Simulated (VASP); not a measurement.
# Structure of CuSe₂

CuSe₂ (space group Pnnm, No. 58); a = 4.929 Å, b = 6.069 Å and c = 3.671 Å. This is the relaxed structure, by LDA in VASP.

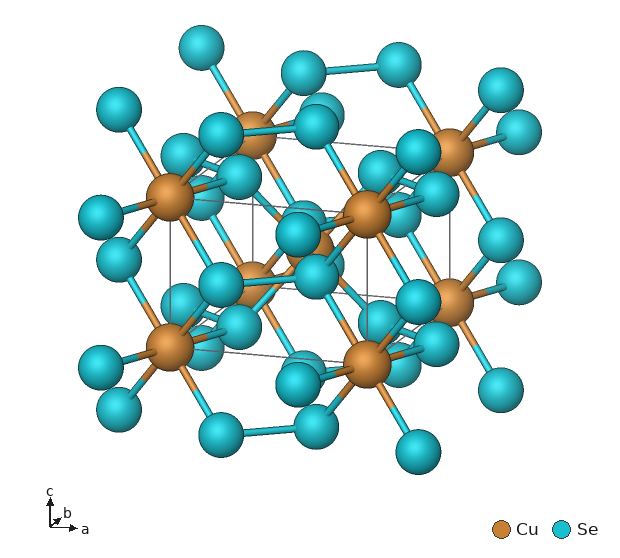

Thin lines mark the conventional cell. Atoms beyond the cell are drawn where they complete the neighbours of those inside.

## Exercises

1. By how many Se atoms is Cu surrounded, and in which shape?
2. And seen from Se: to which atoms is it bound?

## Answers

1. Six Se, at the corners of an octahedron, 2.49–2.50 Å away.
2. To three Cu and one Se.

The relaxed cell's volume is 5.8 % smaller than the measured one.

Run time: 2.4 min on 2 MPI ranks of AMD EPYC 9R45 (Zen 5), shared host (VASP, cell relaxation, LDA, CuSe2, 6 atoms, k-mesh 4×3×5, cutoff 520 eV).
